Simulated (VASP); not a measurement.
# Electron bands of TiS₂

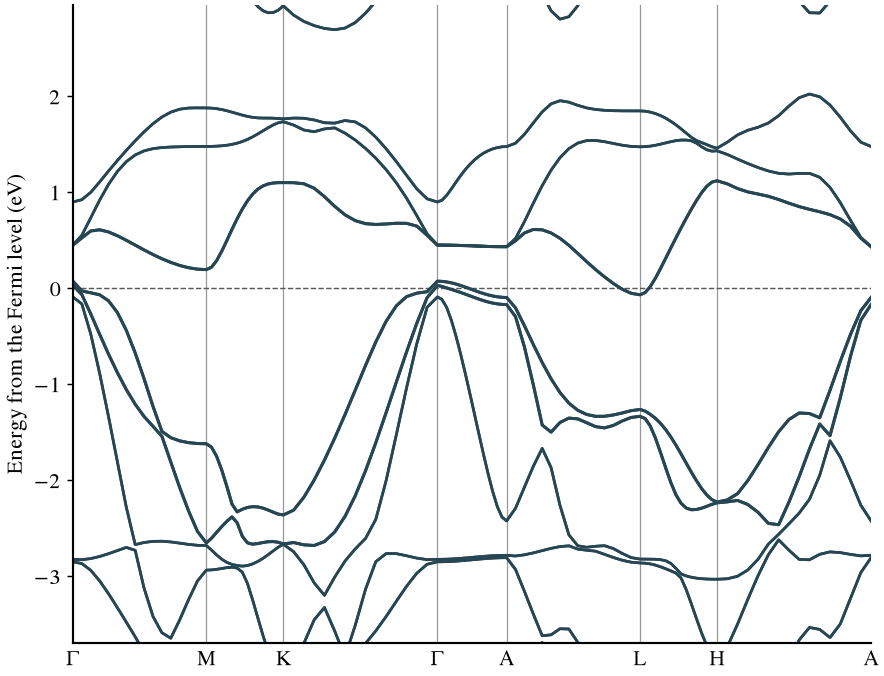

TiS₂, trigonal, space group P3̄m1 (No. 164), a = 3.412 Å and c = 5.695 Å. The plot shows bands taken from a PBE calculation with spin–orbit coupling by VASP (10 × 10 × 6 k-points). Zero is the Fermi level.

Three bands cross the Fermi level on these lines, each for both spins, so there is no gap. The bands overlap by only 0.14 eV, and PBE tends to make gaps too small, so the real material may have a small gap. The lowest of them runs from −2.68 eV between K and Γ (about 20 % of the way from K) to 0.03 eV at Γ. Another, higher up, runs from −2.36 eV at K to 0.07 eV at Γ.

The run (VASP, SCF and bands, PBE, spin-orbit, TiS2, 3 atoms, k-mesh 10×10×6, cutoff 400 eV) took 61 s on 4 MPI ranks of Intel Xeon Platinum 8559C (Emerald Rapids), shared host.
